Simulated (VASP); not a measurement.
## FeGe: formation energy of interstitial Li

How easily does interstitial Li form in FeGe? The host is relaxed first, then a supercell is run with and without the defect. The start is a cell from a database of measured crystal structures.

Method: PBEsol, spin-polarised from a ferromagnetic start; plane waves and PAW (Ge, Fe), in the first sound run; inputs show where later runs differ, in VASP 6.6.1.

The database entry behind the starting cell differs from later determinations by our own check (about 0.2 % short), so it need not match the best structure at ambient conditions.

**1. The host crystal**

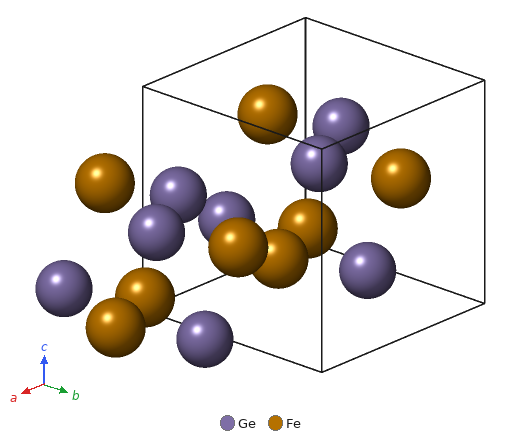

Start, viewed from a free direction; germanium purple, iron orange. 2×1×1 cells are drawn.

**2. Relaxing the host crystal**

First cell and atoms are relaxed at a raised cutoff, so that later runs start from this functional's own cell.

File INCAR:

```
SYSTEM = FeGe
PREC = Accurate
ENCUT = 350
EDIFF = 1E-06
NELM = 120
ISMEAR = 0
SIGMA = 0.05
LREAL = .FALSE.
ALGO = Normal
GGA = PS
NBANDS = 43
ISPIN = 2
MAGMOM = 0 0 0 0 3 3 3 3
LASPH = .TRUE.
LMAXMIX = 4
LORBIT = 11
LWAVE = .FALSE.
LCHARG = .FALSE.
KPAR = 4
IBRION = 2
NSW = 40
ISIF = 3
EDIFFG = -0.02
POTIM = 0.4
```

File POSCAR:

```
FeGe
1.0
    4.6890000000      0.0000000000      0.0000000000
    0.0000000000      4.6890000000      0.0000000000
    0.0000000000      0.0000000000      4.6890000000
Ge Fe
4 4
Direct
    0.1580000000      0.3420000000      0.6580000000
    0.3420000000      0.6580000000      0.1580000000
    0.6580000000      0.1580000000      0.3420000000
    0.8420000000      0.8420000000      0.8420000000
    0.8650000000      0.6350000000      0.3650000000
    0.6350000000      0.3650000000      0.8650000000
    0.3650000000      0.8650000000      0.6350000000
    0.1350000000      0.1350000000      0.1350000000
```

File KPOINTS:

```
Automatic mesh
0
Gamma
4 4 4
0 0 0
```

Potentials, in the order of the species: Ge and Fe (PBE family, release 64).

Started as:

```console
$ mpirun -np 4 vasp_std
```

Log:

```text
[banner, memory and clock lines left out]
running    4 mpi-ranks, on    1 nodes
 distrk:  each k-point on    1 cores,    4 groups
 distr:  one band on    1 cores,    1 groups

 POSCAR found type information on POSCAR GeFe
 POSCAR found :  2 types and       8 ions
|                                                                             |
|               ----> ADVICE to this user running VASP <----                  |
|                                                                             |
|     You enforced a specific xc type in the INCAR file but a different       |
|     [... a line on the potential file left out ...]
|     I HOPE YOU KNOW WHAT YOU ARE DOING!                                     |
|                                                                             |

 LDA part: xc-table for (Slater+PW92), standard interpolation
 POSCAR, INCAR and KPOINTS ok, starting setup
 FFT: planning ... GRIDC
 FFT: planning ... GRID_SOFT
 FFT: planning ... GRID
 WAVECAR not read
 entering main loop
       N       E                     dE             d eps       ncg     rms          rms(c)
DAV:   1     0.281085570966E+03    0.28109E+03   -0.14560E+04  1892   0.882E+02
DAV:   2    -0.402016590237E+02   -0.32129E+03   -0.29826E+03  1901   0.251E+02
DAV:   3    -0.614480800679E+02   -0.21246E+02   -0.19863E+02  2224   0.771E+01
DAV:   4    -0.619790935853E+02   -0.53101E+00   -0.52651E+00  2280   0.121E+01
DAV:   5    -0.619853288852E+02   -0.62353E-02   -0.62325E-02  2218   0.111E+00    0.267E+01
DAV:   6    -0.678914787517E+02   -0.59061E+01   -0.59895E+01  2368   0.999E+01    0.318E+01
DAV:   7    -0.568273402056E+02    0.11064E+02   -0.28486E+01  2228   0.705E+01    0.625E+00
DAV:   8    -0.568742453203E+02   -0.46905E-01   -0.18594E+00  2065   0.527E+00    0.313E+00
DAV:   9    -0.567930780363E+02    0.81167E-01   -0.10961E-01  2573   0.349E+00    0.134E+00
DAV:  10    -0.567792761737E+02    0.13802E-01   -0.13987E-02  2523   0.790E-01    0.409E-01
DAV:  11    -0.567781060357E+02    0.11701E-02   -0.16252E-03  2421   0.330E-01    0.152E-01
DAV:  12    -0.567781468921E+02   -0.40856E-04   -0.24820E-04  2775   0.136E-01    0.943E-02
DAV:  13    -0.567782015961E+02   -0.54704E-04   -0.96032E-05  2828   0.892E-02    0.656E-02
DAV:  14    -0.567782541574E+02   -0.52561E-04   -0.77099E-05  2823   0.912E-02    0.405E-02
DAV:  15    -0.567782657449E+02   -0.11588E-04   -0.43631E-05  2823   0.717E-02    0.125E-02
DAV:  16    -0.567782677388E+02   -0.19939E-05   -0.70741E-06  1928   0.214E-02    0.610E-03
DAV:  17    -0.567782680516E+02   -0.31285E-06   -0.14266E-07  1036   0.430E-03
   1 F= -.56778268E+02 E0= -.56772145E+02  d E =-.567783E+02  mag=     4.3357
 curvature:   0.00 expect dE= 0.000E+00 dE for cont linesearch  0.000E+00
 trial: gam= 0.00000 g(F)=  0.238E-02 g(S)=  0.478E+00 ort = 0.000E+00 (trialstep = 0.100E+01)
 search vector abs. value=  0.480E+00
 bond charge predicted
       N       E                     dE             d eps       ncg     rms          rms(c)
DAV:   1    -0.598603835112E+02   -0.30821E+01   -0.39726E+01  2106   0.672E+01    0.164E+01
DAV:   2    -0.608903700726E+02   -0.10300E+01   -0.20791E+01  2278   0.660E+01    0.167E+01
DAV:   3    -0.569664839529E+02    0.39239E+01   -0.85634E+00  2158   0.432E+01    0.319E+00
DAV:   4    -0.569115271344E+02    0.54957E-01   -0.52360E-01  2060   0.346E+00    0.170E+00
DAV:   5    -0.568758964208E+02    0.35631E-01   -0.37954E-02  2778   0.229E+00    0.777E-01
DAV:   6    -0.568733507455E+02    0.25457E-02   -0.35364E-03  2050   0.365E-01    0.229E-01
DAV:   7    -0.568730545001E+02    0.29625E-03   -0.85396E-04  2466   0.212E-01    0.527E-02
DAV:   8    -0.568730474691E+02    0.70310E-05   -0.54784E-05  2493   0.635E-02    0.216E-02
DAV:   9    -0.568730463380E+02    0.11311E-05   -0.66245E-06  2097   0.165E-02    0.933E-03
DAV:  10    -0.568730447491E+02    0.15889E-05   -0.47707E-07  1057   0.590E-03    0.459E-03
DAV:  11    -0.568730444873E+02    0.26180E-06   -0.26497E-07  1018   0.363E-03
   2 F= -.56873044E+02 E0= -.56869072E+02  d E =-.947764E-01  mag=     3.9065
[...]
3 F= -.56938233E+02 E0= -.56933457E+02  d E =-.159965E+00  mag=     3.9779
[...]
4 F= -.56938205E+02 E0= -.56933401E+02  d E =-.159937E+00  mag=     3.9824
[...]
5 F= -.56939739E+02 E0= -.56934970E+02  d E =-.153379E-02  mag=     3.9824
[...]
6 F= -.56940792E+02 E0= -.56936082E+02  d E =-.258700E-02  mag=     3.9823
 curvature:  -1.25 expect dE=-0.283E-03 dE for cont linesearch -0.626E-06
 trial: gam= 0.06240 g(F)=  0.165E-03 g(S)=  0.619E-04 ort = 0.318E-04 (trialstep = 0.124E+01)
 search vector abs. value=  0.239E-03
 bond charge predicted
       N       E                     dE             d eps       ncg     rms          rms(c)
DAV:   1    -0.569416003736E+02   -0.80829E-03   -0.17162E-02  2344   0.107E+00    0.241E-01
DAV:   2    -0.569420896815E+02   -0.48931E-03   -0.60242E-03  2213   0.107E+00    0.275E-01
DAV:   3    -0.569409837951E+02    0.11059E-02   -0.19498E-03  2204   0.658E-01    0.405E-02
DAV:   4    -0.569409757819E+02    0.80133E-05   -0.10850E-04  2020   0.472E-02    0.266E-02
DAV:   5    -0.569409701412E+02    0.56406E-05   -0.82649E-06  2536   0.323E-02    0.582E-03
DAV:   6    -0.569409697376E+02    0.40366E-06   -0.41155E-07  1015   0.541E-03
   7 F= -.56940970E+02 E0= -.56936271E+02  d E =-.178016E-03  mag=     3.9801
 trial-energy change:   -0.000178  1 .order   -0.000152   -0.000285   -0.000020
 step:   1.3022(harm=  1.3374)  dis= 0.00087  next Energy=   -56.940970 (dE=-0.178E-03)
 reached required accuracy - stopping structural energy minimisation
```

It took 2.6 min on 4 MPI ranks of Intel Xeon Platinum 8488C (Sapphire Rapids), shared host; peak memory 0.82 GiB; 10 min of CPU time.

Lines that name or quote the potential files are left out of all logs, and their timing lines are given in words.

Parts of OUTCAR (step 2):

```text
ion  position               nearest neighbor table
   1  0.158  0.342  0.658-   5 2.38   8 2.44   7 2.44   6 2.44   7 2.64   8 2.64   6 2.64   2 2.90
                             2 2.90   3 2.90   4 2.90   3 2.90   4 2.90
   2  0.342  0.658  0.158-   6 2.38   7 2.44   5 2.44   8 2.44   5 2.64   7 2.64   8 2.64   1 2.90
                             1 2.90   3 2.90   3 2.90   4 2.90   4 2.90
   3  0.658  0.158  0.342-   7 2.38   6 2.44   5 2.44   8 2.44   6 2.64   5 2.64   8 2.64   1 2.90
                             4 2.90   2 2.90   2 2.90   1 2.90   4 2.90
   4  0.842  0.842  0.842-   8 2.38   5 2.44   7 2.44   6 2.44   6 2.64   5 2.64   7 2.64   2 2.90
                             3 2.90   1 2.90   3 2.90   1 2.90   2 2.90
   5  0.865  0.635  0.365-   1 2.38   4 2.44   3 2.44   2 2.44   3 2.64   4 2.64   2 2.64   6 2.87
                             6 2.87   8 2.87   8 2.87   7 2.87   7 2.87
   6  0.635  0.365  0.865-   2 2.38   3 2.44   1 2.44   4 2.44   1 2.64   3 2.64   4 2.64   5 2.87
                             5 2.87   7 2.87   7 2.87   8 2.87   8 2.87
   7  0.365  0.865  0.635-   3 2.38   2 2.44   1 2.44   4 2.44   2 2.64   1 2.64   4 2.64   8 2.87
                             6 2.87   6 2.87   8 2.87   5 2.87   5 2.87
   8  0.135  0.135  0.135-   4 2.38   1 2.44   3 2.44   2 2.44   2 2.64   1 2.64   3 2.64   5 2.87
                             7 2.87   7 2.87   5 2.87   6 2.87   6 2.87

  LATTYP: Found a simple cubic cell.
 ALAT       =     4.6890000000

 Subroutine GETGRP returns: Found 12 space group operations
 (whereof  3 operations were pure point group operations)

The static configuration has the point symmetry C_3 .
 The point group associated with its full space group is T   .

 Found     11 irreducible k-points:

   k-points           NKPTS =     11   k-points in BZ     NKDIM =     11   number of bands    NBANDS=     43

   dimension x,y,z NGX =    30 NGY =   30 NGZ =   30
   dimension x,y,z NGXF=    60 NGYF=   60 NGZF=   60

   ENCUT  =  350.0 eV  25.72 Ry    5.07 a.u.   7.15  7.15  7.15*2*pi/ulx,y,z

   NELECT =      48.0000    total number of electrons

 k-points in reciprocal lattice and weights: Automatic mesh
   0.00000000  0.00000000  0.00000000       0.016
   0.25000000  0.00000000  0.00000000       0.094
   0.50000000  0.00000000  0.00000000       0.047
   0.25000000  0.25000000  0.00000000       0.188
   0.50000000  0.25000000  0.00000000       0.094
  -0.25000000  0.50000000  0.00000000       0.094
   0.50000000  0.50000000  0.00000000       0.047
   0.25000000  0.25000000  0.25000000       0.125
   0.50000000  0.25000000  0.25000000       0.188
   0.50000000  0.50000000  0.25000000       0.094
   0.50000000  0.50000000  0.50000000       0.016

 average (electrostatic) potential at core
       1 -28.9602       2 -28.9602       3 -28.9602       4 -28.9602       5 -41.5165
       6 -41.5165       7 -41.5165       8 -41.5165

 E-fermi :   7.3193

 spin component 1
 k-point     1 :       0.0000    0.0000    0.0000
  band No.  band energies     occupation
    ...
     23       6.5555      1.00000
     24       6.5555      1.00000
     25       7.1961      0.99976
     26       7.1961      0.99976
     27       7.1961      0.99976
     28       9.3753      0.00000
     29       9.3753      0.00000
     30       9.3753      0.00000
     31      10.3206      0.00000
     32      10.3206      0.00000
    ...

 k-point     2 :       0.2500    0.0000    0.0000
  band No.  band energies     occupation
    ...
     22       6.4579      1.00000
     23       6.5938      1.00000
     24       6.7118      1.00000
     25       7.0021      1.00000
     26       7.0507      1.00000
     27       8.1412      0.00000
     28       8.5617      0.00000
     29       8.8363      0.00000
     30       9.1032      0.00000
     31       9.4188      0.00000
    ...

 k-point     3 :       0.5000    0.0000    0.0000
  band No.  band energies     occupation
    ...
     22       6.3342      1.00000
     23       6.6850      1.00000
     24       6.6850      1.00000
     25       6.8668      1.00000
     26       6.8668      1.00000
     27       8.3720      0.00000
     28       8.3720      0.00000
     29       8.4409      0.00000
     30       8.4409      0.00000
     31      11.3257      0.00000
    ...

 k-point     4 :       0.2500    0.2500    0.0000
  band No.  band energies     occupation
    ...
     22       6.2819      1.00000
     23       6.5036      1.00000
     24       6.6773      1.00000
     25       6.8367      1.00000
     26       7.1129      1.00000
     27       8.0295      0.00000
     28       8.5279      0.00000
     29       9.0336      0.00000
     30       9.3280      0.00000
     31       9.6080      0.00000
    ...

 k-point     5 :       0.5000    0.2500    0.0000
  band No.  band energies     occupation
    ...
     22       6.1700      1.00000
     23       6.5305      1.00000
     24       6.5305      1.00000
     25       6.9124      1.00000
     26       6.9124      1.00000
     27       8.1385      0.00000
     28       8.1385      0.00000
     29       9.4444      0.00000
     30       9.4444      0.00000
     31       9.8712      0.00000
    ...

 k-point     6 :      -0.2500    0.5000    0.0000
  band No.  band energies     occupation
    ...
     22       6.1327      1.00000
     23       6.5649      1.00000
     24       6.5649      1.00000
     25       6.9651      1.00000
     26       6.9651      1.00000
     27       8.2151      0.00000
     28       8.2151      0.00000
     29       9.3192      0.00000
     30       9.3192      0.00000
     31       9.9440      0.00000
    ...

  Total        0.0677078      0.0677078      0.0677078     -0.0000000     -0.0000000     -0.0000000
  in kB        1.1111144      1.1111144      1.1111144     -0.0000000     -0.0000000     -0.0000000
  external PRESSURE =       1.1111144 kB  Pullay stress =       0.0000000 kB

  energy-cutoff  :      350.00
  volume of cell :       97.63
      direct lattice vectors                 reciprocal lattice vectors
     4.604651297 -0.000000000 -0.000000000     0.217171711  0.000000000 -0.000000000
    -0.000000000  4.604651297 -0.000000000     0.000000000  0.217171711  0.000000000
     0.000000000 -0.000000000  4.604651297     0.000000000  0.000000000  0.217171711

 POSITION                                       TOTAL-FORCE (eV/Angst)
 -----------------------------------------------------------------------------------
      0.72920      1.57312      3.03153        -0.008021      0.008021     -0.008021
      1.57312      3.03153      0.72920         0.008021     -0.008021     -0.008021
      3.03153      0.72920      1.57312        -0.008021     -0.008021      0.008021
      3.87545      3.87545      3.87545         0.008021      0.008021      0.008021
      3.97782      2.92915      1.67550        -0.004715      0.004715     -0.004715
      2.92915      1.67550      3.97782         0.004715     -0.004715     -0.004715
      1.67550      3.97782      2.92915        -0.004715     -0.004715      0.004715
      0.62683      0.62683      0.62683         0.004715      0.004715      0.004715
 -----------------------------------------------------------------------------------
    total drift:                                0.000001      0.000002     -0.000000

  FREE ENERGIE OF THE ION-ELECTRON SYSTEM (eV)
  ---------------------------------------------------
  free  energy   TOTEN  =       -56.9409697376 eV

  energy  without entropy=      -56.9315730350  energy(sigma->0) =      -56.93627139

 reached required accuracy - stopping structural energy minimisation

 total charge
# of ion       s       p       d       tot
------------------------------------------
    1        1.118   1.284   0.159   2.560
    2        1.118   1.284   0.159   2.560
    3        1.118   1.284   0.159   2.560
    4        1.118   1.284   0.159   2.560
    5        0.395   0.537   6.507   7.439
    6        0.395   0.537   6.507   7.439
    7        0.395   0.537   6.507   7.439
    8        0.395   0.537   6.507   7.439
--------------------------------------------------
tot          6.052   7.284  26.661  39.996

 magnetization (x)
# of ion       s       p       d       tot
------------------------------------------
    1       -0.011  -0.054  -0.004  -0.069
    2       -0.011  -0.054  -0.004  -0.069
    3       -0.011  -0.054  -0.004  -0.069
    4       -0.011  -0.054  -0.004  -0.069
    5       -0.000  -0.003   1.090   1.086
    6       -0.000  -0.003   1.090   1.086
    7       -0.000  -0.003   1.090   1.086
    8       -0.000  -0.003   1.090   1.086
--------------------------------------------------
tot         -0.047  -0.229   4.343   4.067

[... 6 further parts left out ...]
```

The magnetic state follows from one typed start and may not be the lowest. The k-mesh is coarse for a metal. The PAW data sets were made with PBE, which is usual practice but a small mismatch for other functionals. The data set Ge keeps the semicore shell frozen, which is cheaper and a little less accurate. The run keeps the 12 symmetry operations of its start, so it cannot find a distortion of lower symmetry.

Step by step:

```
step  energy less that of the first step (eV)  largest force (eV/Å)  pressure (GPa)  volume (Å³)
   1                                   0.0000                0.1042           -8.93       103.10
   2                                  -0.0948                0.2730            6.96        94.76
   3                                  -0.1600                0.1134            0.10        97.80
   4                                  -0.1599                0.1084           -0.19        97.91
   5                                  -0.1615                0.0713           -0.15        97.85
   6                                  -0.1625                0.0318           -0.11        97.75
   7                                  -0.1627                0.0139            0.11        97.63
```

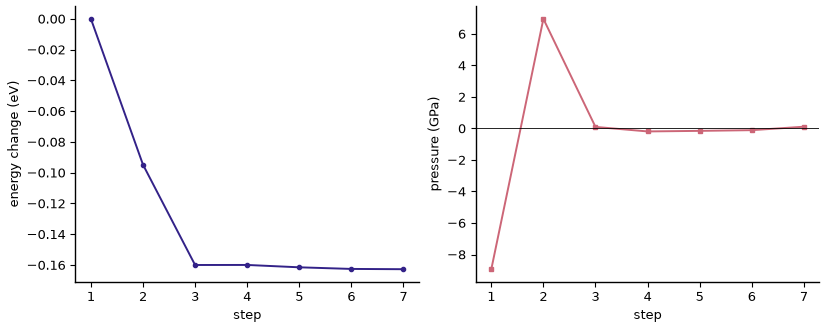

Energy and pressure along the relaxation.

```
conventional cell, symmetrised  before  after  change
                         a (Å)   4.689  4.605  -1.8 %
                         b (Å)   4.689  4.605  -1.8 %
                         c (Å)   4.689  4.605  -1.8 %
              volume (Å³/atom)   12.89  12.20  -5.3 %
```

The relaxed structure:

```xyz
8
Lattice="4.6047 0.0000 0.0000 0.0000 4.6047 0.0000 0.0000 0.0000 4.6047" Properties=species:S:1:pos:R:3 pbc="T T T"
Ge    0.7292    1.5731    3.0315
Ge    1.5731    3.0315    0.7292
Ge    3.0315    0.7292    1.5731
Ge    3.8754    3.8754    3.8754
Fe    3.9778    2.9292    1.6755
Fe    2.9292    1.6755    3.9778
Fe    1.6755    3.9778    2.9292
Fe    0.6268    0.6268    0.6268
```

This step gave:

```
electronic cycles                                 : 62
electrons                                         : 48
free energy (TOTEN)                               : -56.9410 eV
energy at zero smearing                           : -56.9363 eV
Fermi energy                                      : 7.319 eV
moment of the cell, from the last line of the log : 3.98 μB
metallic                                          : yes
```

Spin moment in the PAW sphere by atom:

```
atom  spin moment in the PAW sphere (μB)
 Ge1                               -0.07
 Ge2                               -0.07
 Ge3                               -0.07
 Ge4                               -0.07
 Fe5                                1.09
 Fe6                                1.09
 Fe7                                1.09
 Fe8                                1.09
```

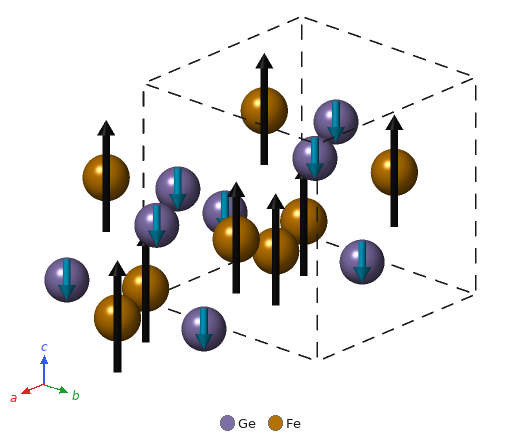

Spin moment in the PAW sphere as arrows, the longest 1.09 μB. Up and down stand for the sign. Arrows give size and sign along the axis of quantisation, drawn up and down the page. Each arrow also spans its atom, so small moments look longer than they are. The two directions have two colours. 2×1×1 cells are drawn.

The run ended after 7 ionic steps, 0.163 eV below its first step, once forces and stress met EDIFFG = -0.02.

(Continued in part 2 of 6.)

[Lines on the potential files, build, host, timing and source positions are cut from VASP's logs without a mark.]

[Logs are printed without paths, hosts, clocks, repeated set-up lines and the standing remarks that a program may print on its own settings, such as how far it seeks lower states.]

[Hosts, paths, dates, database ids (printed as entryN), source tags and the programs' standing remarks are cut or masked in the printed files.]

[Runs that stopped without an error message from VASP are left out.]

[In band tables of VASP the shares of atoms and orbitals are scaled to a sum of 1 inside the atoms' spheres.]
